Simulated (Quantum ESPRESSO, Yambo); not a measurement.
# TlBr (Pm-3m): G0W0 with Yambo, start to end, part 2 of 2

How does a plane-wave GW calculation on TlBr (Pm-3m) run from the first input to the gap?

Quantum ESPRESSO 7.5 and Yambo 5.3.0; PBE and many-body steps on it, plane waves. Known limits of the many-body steps: not at the basis limit; no spin-orbit coupling; coarse k mesh.

So far. Step 3 (Bands along the symmetry lines): The gap is 1.864 eV, as in the run before at this level. Step 4 (Empty states on the mesh, 4×4×4 mesh, 423 bands): On this mesh the gap is 1.864 eV.

## Step 5: Conversion and set-up

This step: Yambo 5.3.0; conversion and set-up on PBE, plane waves, norm-conserving pseudopotentials.

The states are converted to the many-body program's format and the q mesh is built.

The run is started by

```console
> (cd o/x.save; p2y > p2y.log; mv SAVE ../..); yambo > setup.log
```

Output:

```text
 Yambo, version 5.3.0

 [02] CORE Variables Setup
 =========================

  [02.01] Unit cells
  ==================

  Cell kind             :  CUB
  Atoms in the cell     :  Tl  Br
  number of Tl atoms    :  1
  number of Br atoms    :  1

  List of atomic masses
  Mass of Tl    :  204.3800
  Mass of Br    :  79.90400

  List of atomic coordinates    : [cc]
  Tl1       :  0.000000  0.000000  0.000000  order 1
  Br1       :  3.760555  3.760555  3.760555  order 2

  Alat factors          :  7.521110  7.521110  7.521110 [a.u.]
  Direct lattice volume :  425.4473 [a.u.]
  Direct lattice vectors:  A[ 1 ]  A[ 2 ]  A[ 3 ]
   A[ 1 ]:  1.000000  0.000000  0.000000  [iru]
   7.521110  0.000000  0.000000  [cc]
   A[ 2 ]:  0.000000  1.000000  0.000000  [iru]
   0.000000  7.521110  0.000000  [cc]
   A[ 3 ]:  0.000000  0.000000  1.000000  [iru]
   0.000000  0.000000  7.521110  [cc]

  Recip. lattice volume :  0.583034 [a.u.]
  Recip. lattice vectors:  B[ 1 ]  B[ 2 ]  B[ 3 ]
   B[ 1 ]:  1.000000  0.000000  0.000000  [iku]
   0.835407  0.000000  0.000000  [cc]
   B[ 2 ]:  0.000000  1.000000  0.000000  [iku]
   0.000000  0.835407  0.000000  [cc]
   B[ 3 ]:  0.000000  0.000000  1.000000  [iku]
   0.000000  0.000000  0.835407  [cc]

  [02.02] Symmetries
  ==================

  Inversion symmetry    : yes
  Spatial inversion     : yes
  Inversion index       :  25
  K-space Time-reversal : no
  Magnetic symmetries   : no
  Group table correct   : yes
  Symmetries units      :  [cc]

   [S  1]:  1.000000  0.000000  0.000000  0.000000  1.000000  0.000000  0.000000  0.000000  1.000000
   [S  2]: -1.000000  0.000000  0.000000  0.000000 -1.000000  0.000000  0.000000  0.000000  1.000000
   [S  3]: -1.000000  0.000000  0.000000  0.000000  1.000000  0.000000  0.000000  0.000000 -1.000000
[...]
[... 36 further rows ...]
   [S 47]:  0.000000  1.000000  0.000000  0.000000  0.000000 -1.000000  1.000000  0.000000  0.000000
   [S 48]:  0.000000 -1.000000  0.000000  0.000000  0.000000  1.000000  1.000000  0.000000  0.000000

  [02.03] Reciprocal space
  ========================

  nG shells         :   366
  nG charge         :   38089
  nG WFs            :   6015
  nC WFs            :   4782
  G-vecs. in first 36 shells:  [ Number ]
     1    7   19   27   33   57   81   93  123
    147   171   179   203   251   257   305   341   365
    389   437   461   485   515   587   619   691   739
[...]
...
  Shell energy in first 36 shells:  [ mHa ]
[...]
6979.04      7327.99      7676.95      8374.85      8723.80      9072.76      9421.71      10119.6      10468.6
    11166.5      11515.4      11864.4      12213.3      12562.3      12911.2      13260.2      13958.1      14307.0
  ...

  [02.04] K-grid lattice
  ======================

  Compatible Grid is   : 3D
  Base K vectors       :  K_min[ 1 ]  K_min[ 2 ]  K_min[ 3 ]
[...]
BZ  K-points                                      :   64

  K/Q-points units:
  rlu = crystal or reduced units; cc = cartesian coordinates; iku = interal k-units

  K [ 1]         [rlu]:  0.000000  0.000000  0.000000
         WF components:   4729
  K [ 2]         [rlu]:  0.000000  0.000000  0.250000
         WF components:   4757
  K [ 3]         [rlu]:  0.000000  0.000000 -0.500000
         WF components:   4748
[...]
K [ 8]         [rlu]:  0.250000  0.250000 -0.500000
[...]
K [ 9]         [rlu]:  0.250000 -0.500000 -0.500000
         WF components:   4736
  K [10]         [rlu]: -0.500000 -0.500000 -0.500000
         WF components:   4776

  [02.05] Energies & Occupations
  ==============================

  [X] === General ===
  [X] Electronic Temperature                        :  0.000000  0.000000 [eV K]
  [X] Bosonic    Temperature                        :  0.000000  0.000000 [eV K]
  [X] Finite Temperature mode                       : no
  [X] El. density                                   :  0.60275E+24 [cm-3]
  [X] Fermi Level                                   :  7.529347 [eV]

  [X] === Gaps and Widths ===
  [X] Conduction Band Min                           :  1.864470 [eV]
  [X] Valence Band Max                              :  0.000000 [eV]
  [X] Filled Bands                                  :  19
  [X] Empty Bands                                   :    20   423
  [X] Direct Gap                                    :  1.864470 [eV]
  [X] Direct Gap localized at k                     :  3
  [X] Indirect Gap                                  :  1.864470 [eV]
  [X] Indirect Gap between kpts                     :  3  3
  [X] Last valence band width                       :  1.916832 [eV]
  [X] 1st conduction band width                     :  5.155642 [eV]

  E @ K [ 1]:  [eV]
  -125.4588  -70.5642  -70.5642  -70.5642  -59.4697  -59.4697  -59.4697  -59.4694
  -59.46942 -13.73551 -10.10680 -10.10680  -9.93090  -9.93090  -9.93090  -4.64828
  -1.299693 -1.299693 -1.299693  7.020112  7.020112  7.230828  7.230828  7.230828
[...]
occ @ K [ 1]
[...]
E @ K [ 2]:  [eV]
[...]
occ @ K [ 2]
[...]
E @ K [ 3]:  [eV]
[...]
occ @ K [ 3]
[...]
E @ K [ 8]:  [eV]
[...]
occ @ K [ 8]
[...]
E @ K [ 9]:  [eV]
[...]
occ @ K [ 9]
[...]
E @ K [10]:  [eV]
[...]
occ @ K [10]
[...]
0.000000  0.000000  0.000000  0.000000  0.000000  0.000000  0.000000  0.000000
   0.000000  0.000000  0.000000  0.000000  0.000000  0.000000  0.000000  0.000000

 [03] Transferred momenta grid and indexing
 ==========================================

 IBZ Q-points                                      :  10
 BZ  Q-points                                      :   64

 K/Q-points units:
 rlu = crystal or reduced units; cc = cartesian coordinates; iku = interal k-units

 Q [ 1]         [rlu]:  0.000000  0.000000  0.000000
 Q [ 2]         [rlu]:  0.000000  0.000000  0.250000
 Q [ 3]         [rlu]:  0.000000  0.000000 -0.500000
[...]
Q [ 8]         [rlu]:  0.250000  0.250000 -0.500000
 Q [ 9]         [rlu]:  0.250000 -0.500000 -0.500000
 Q [10]         [rlu]: -0.500000 -0.500000 -0.500000

  [03.01] X indexes
  =================

   [03.01.01] Sigma indexes
   ========================

 [06] Game Over & Game summary
```

## Step 6: Screening and self-energy, 4×4×4 mesh, 184 bands, screening to 210.9 eV

G0W0 replaces the xc potential by the self-energy, built once from these orbitals. Only a window of levels is corrected, while the sums run over the empty bands that the input names.

This step: G0W0 on PBE, plane waves, norm-conserving pseudopotentials.

File gw2.in:

```
HF_and_locXC
gw0
dyson
ppa
em1d
rim_cut
RandQpts= 1000000
RandGvec= 1 RL
EXXRLvcs= 76 Ry
VXCRLvcs= 304 Ry
Chimod= "HARTREE"
% BndsRnXp
 1 | 184 |
%
NGsBlkXp= 15.5 Ry
% LongDrXp
 1 | 1 | 1 |
%
% GbndRnge
 1 | 184 |
%
DysSolver= "n"
ExtendOut
PPAPntXp= 27.21138 eV
% QPkrange
 3 | 3 | 18 | 21 |
 1 | 1 | 18 | 21 |
%
```

The run is started by

```console
> OMP_NUM_THREADS=1 mpirun -n 8 yambo -F gw2.in -J gw2 -C gw2 > gw2.log
```

Output:

```text
 Yambo, version 5.3.0

 [02] CORE Variables Setup
 =========================

  [... cell, symmetries and grids as in the set-up ...]

  [02.05] Energies & Occupations
  ==============================

  [X] === General ===
  [X] Electronic Temperature                        :  0.000000  0.000000 [eV K]
  [X] Bosonic    Temperature                        :  0.000000  0.000000 [eV K]
  [X] Finite Temperature mode                       : no
  [X] El. density                                   :  0.60275E+24 [cm-3]
  [X] Fermi Level                                   :  7.529347 [eV]

  [X] === Gaps and Widths ===
  [X] Conduction Band Min                           :  1.864470 [eV]
  [X] Valence Band Max                              :  0.000000 [eV]
  [X] Filled Bands                                  :  19
  [X] Empty Bands                                   :    20   423
  [X] Direct Gap                                    :  1.864470 [eV]
  [X] Direct Gap localized at k                     :  3
  [X] Indirect Gap                                  :  1.864470 [eV]
  [X] Indirect Gap between kpts                     :  3  3
  [X] Last valence band width                       :  1.916832 [eV]
  [X] 1st conduction band width                     :  5.155642 [eV]

 [03] Transferred momenta grid and indexing
 ==========================================

 IBZ Q-points                                      :  10
 BZ  Q-points                                      :   64

 K/Q-points units:
 rlu = crystal or reduced units; cc = cartesian coordinates; iku = interal k-units

 Q [ 1]         [rlu]:  0.000000  0.000000  0.000000
 Q [ 2]         [rlu]:  0.000000  0.000000  0.250000
 Q [ 3]         [rlu]:  0.000000  0.000000 -0.500000
 Q [ 4]         [rlu]:  0.000000  0.250000  0.250000
 Q [ 5]         [rlu]:  0.000000  0.250000 -0.500000
 Q [ 6]         [rlu]:  0.000000 -0.500000 -0.500000
 Q [ 7]         [rlu]:  0.250000  0.250000  0.250000
 Q [ 8]         [rlu]:  0.250000  0.250000 -0.500000
 Q [ 9]         [rlu]:  0.250000 -0.500000 -0.500000
 Q [10]         [rlu]: -0.500000 -0.500000 -0.500000

 [04] Coloumb potential Random Integration (RIM)
 ===============================================

  [04.01] RIM initialization
  ==========================

  * Diagonal components only detected *

  8 x (sBL volume)        :  0.072879 [a.u.]
  sBZ random points       :  1000000
  Points outside the sBZ  :   7992674
  RL volume               :  0.583034 [a.u.]
  Integrated volume       :  0.583568 [a.u.]

  [04.02] RIM integrals
  =====================

  Gamma point sphere radius             :  0.075768 [a.u.]
  Points outside the sphere             :   799758
  [Int_sBZ(q=0) 1/q^2]*(Vol_sBZ)^(-1/3) =:  7.677921
                                 should be <:  7.795600

  Summary of Coulomb integrals for non-metallic bands |Q|[au] RIM/Bare

  Q [1] 0.100000E-4 0.984904 * Q [2] 0.208852 1.050352
  Q [4] 0.295361 1.048056 * Q [7] 0.361742 1.034451
  Q [3] 0.417703 1.019613 * Q [5] 0.467007 1.017752
  Q [8] 0.511580 1.015471 * Q [6] 0.590722 1.012155
  Q [9] 0.626555 1.010963 * Q [10] 0.723483 1.008585

 [WARNING] [Xp] User bands 1-184 break level degeneracy

 [05] Dipoles
 ============

  [05.01] Setup: observables and procedures
  =========================================

 [06] Dynamic Dielectric Matrix (PPA)
 ====================================

 [SLK-Inversion]  Pools        :  2
 [SLK-Inversion]  BLACS grid   :  2  2

 [WR./gw2//ndb.pp]---------------------------------------------------------------
  Brillouin Zone Q/K grids (IBZ/BZ)                :   10   64   10   64
  RL vectors                                       :   6031 [WF]
  Coulomb cutoff potential                         : none
  Electronic Temperature                           :  0.000000 [K]
  Bosonic    Temperature                           :  0.000000 [K]
  PPA    diel. fun.  energies                      : Perdew, Burke & Ernzerhof(X)+Perdew, Burke & Ernzerhof(C)
  wavefunctions                                    : Perdew, Burke & Ernzerhof(X)+Perdew, Burke & Ernzerhof(C)
  Global Gauge                                     : length
  X matrix size                                    :   485
  X band range                                     :    1  184
  X e/h energy range                               : -1.000000 -1.000000 [eV]
  X Time ordering                                  : R
  X Hxc Kernel                                     : HARTREE
  X Drude frequency                                :  0.000000  0.000000
  X poles                                          :  100.0000 [o/o]
  RL vectors in the sum                            :   6031
  [r,Vnl] included                                 : yes
  Field direction                                  :  0.577350E-5  0.577350E-5  0.577350E-5
  BZ energy Double Grid                            : no
  BZ energy DbGd points                            : 0
  BZ Q point size factor                           : -1.000000
  X Optical Averaged directions                    : none

 [07] Local Exchange-Correlation + Non-Local Fock
 ================================================

 [VXC] Plane waves :   38089
 [EXS] Plane waves :   4801

 QP @ state[ 1 ] K range:  1  1
 QP @ state[ 1 ] b range:  18  21
 QP @ state[ 2 ] K range:  3  3
 QP @ state[ 2 ] b range:  18  21

 [xc] Functional : Perdew, Burke & Ernzerhof(X)+Perdew, Burke & Ernzerhof(C)
 [xc] LIBXC used to calculate xc functional
  PP Number of Atomic Species                      :  2
  NLCC RL compoments                               :   38089
  PP Number of Atomic Species                      :  2
  NLCC RL compoments                               :   38089

 [xc] E_xc :  -27.31938 [Ha]
      E_xc :  -54.63876 [Ry]

  Local XC kind (lXC) : Perdew, Burke & Ernzerhof(X)+Perdew, Burke & Ernzerhof(C)
  Non-Local XC kind (nlXC) : Hartree-Fock

  Corrections @ K [1] :  [eV]
 <18|nlXC|18> = -18.77180  0.46180E-17 <18|lXC|18> = -13.88547  0.23602E-16
 <19|nlXC|19> = -18.77189 -0.12616E-16 <19|lXC|19> = -13.88547  0.47204E-16
 <20|nlXC|20> = -4.239407 -0.71376E-18 <20|lXC|20> = -8.545528  0.000000
 <21|nlXC|21> = -4.239407  0.17141E-17 <21|lXC|21> = -8.545528  0.28323E-15

  Corrections @ K [3] :  [eV]
 <18|nlXC|18> = -19.69449 -0.46031E-17 <18|lXC|18> = -14.77905  0.37763E-15
 <19|nlXC|19> = -18.25607  0.29624E-17 <19|lXC|19> = -14.94127  0.14161E-15
 <20|nlXC|20> = -6.219972 -0.30024E-17 <20|lXC|20> = -9.447301 -0.94408E-16
 <21|nlXC|21> = -5.552751  0.30155E-18 <21|lXC|21> = -10.01644  0.94408E-16

 [08] Dyson equation: Newton solver
 ==================================

  [08.01] G0W0 (W PPA)
  ====================

  [  GW  ] Bands range     :    1  184
  [GW/PPA] G damping       :  0.100000 [eV]

  QP @ state[ 1 ] K range:  1  1
  QP @ state[ 1 ] b range:  18  21
  QP @ state[ 2 ] K range:  3  3
  QP @ state[ 2 ] b range:  18  21

   Sc/G bands                                       :    1  184
   Sc/G damping                                     :  0.100000 ev
   Sc bands terminator                              : no
   Sx RL components                                 :   4801

   QP @ state[ 1 ] K range                          :  1  1
   QP @ state[ 1 ] b range                          :  18  21
   QP @ state[ 2 ] K range                          :  3  3
   QP @ state[ 2 ] b range                          :  18  21
   GF energies kind                                 : Perdew, Burke & Ernzerhof(X)+Perdew, Burke & Ernzerhof(C)
   GF WF`s kind                                     : Perdew, Burke & Ernzerhof(X)+Perdew, Burke & Ernzerhof(C)
   Xs energies kind                                 : Perdew, Burke & Ernzerhof(X)+Perdew, Burke & Ernzerhof(C)
   Xs WF`s kind                                     : Perdew, Burke & Ernzerhof(X)+Perdew, Burke & Ernzerhof(C)

 [11] Game Over & Game summary
```

This step gave:

* G0W0 gap on the points computed: 3.472 eV
* starting gap on the mesh: 1.864 eV
* k of the valence top: 0, 0, -0.5
* k of the conduction bottom: 0, 0, -0.5
* least direct G0W0 gap on the computed points: 3.472 eV
* Z at the valence top: 0.8086
* Z at the conduction bottom: 0.8330

The gap on the mesh goes from 1.86 eV to 3.47 eV, a correction of +1.61 eV.

Limits: finite bands, cutoff and mesh; no spin-orbit coupling; coarse k mesh. v1 is the top filled band, c1 the lowest empty one. The levels before and after the correction (eV, zero at the valence-band top of each column):

|  | conduction bottom | valence top |
| --- | --- | --- |
| Kohn-Sham | 1.86 | 0.00 |
| G0W0 | 3.47 | 0.00 |

|  | level | energy (eV) |
| --- | --- | --- |
| Kohn-Sham | (0 0 -0.5) v2 | -0.801 |
| Kohn-Sham | (0 0 -0.5) v1 | 0.000 |
| Kohn-Sham | (0 0 -0.5) c1 | 1.864 |
| Kohn-Sham | (0 0 -0.5) c2 | 5.773 |
| G0W0 | (0 0 -0.5) v2 | -1.141 |
| G0W0 | (0 0 -0.5) v1 | 0.000 |
| G0W0 | (0 0 -0.5) c1 | 3.472 |
| G0W0 | (0 0 -0.5) c2 | 7.804 |

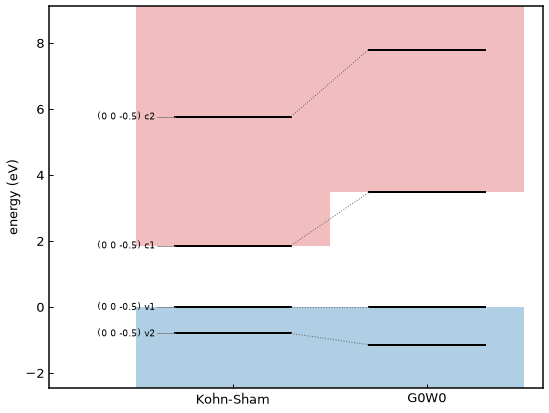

Levels before and after the correction. Shaded: valence and conduction bands.

## Step 7: Where the time went

Times are wall times on the hardware named with each run, good to a factor of about two.

| step | time | memory (GiB) |
| --- | --- | --- |
| ground state | 5.8 s | 0.56 |
| bands along the symmetry lines | 3.5 s | 0.47 |
| empty states on the mesh | 58 s | 1.2 |

## Step 8: Outcome

| Item | Value |
| --- | --- |
| PBE gap | 1.86 eV, direct |
| G0W0 gap on the mesh | 3.47 eV |
| GW settings | 4×4×4 mesh, 184 bands, screening to 210.9 eV, Godby-Needs plasmon pole |
| known limits | not at the basis limit; no spin-orbit coupling; coarse k mesh |

**Reading.** G0W0 moves the gap on the mesh from 1.86 eV to 3.47 eV (+1.61 eV), with Z of 0.81 and 0.83 at the edges. Only 2 of the mesh's irreducible points were corrected, so a valley elsewhere could overtake. The dearest step here is «screening and self-energy». Bands and cutoff are finite, so the gap is not at the basis limit. The miss can reach some tenths of an eV and take either sign; the mesh is an error of its own. In the G0W0 run levels were corrected at 2 k points alone, so a gap called «on the mesh» is the least over those, and an edge elsewhere would be missed. The 4×4×4 mesh is coarse for this cell, which bears on the long-range parts of exchange and screening. Where an edge is built on 6p states of lead, bismuth or thallium, scalar-relativistic gaps usually stand too wide, by a few tenths to over one eV. The many-body steps are scalar-relativistic: spin-orbit coupling is not in them.

[Paths, hosts, dates, memory and timing lines, banners, echoed tables and standing remarks are left out of the program output.]

[Logs are printed without paths, hosts, clocks, repeated set-up lines and the standing remarks that a program may print on its own settings, such as how far it seeks lower states.]

[Runs of the session that timed out or met a known fault of the program may be left out.]

[Hosts, paths, dates, database ids (printed as entryN), source tags and the programs' standing remarks are cut or masked in the printed files.]
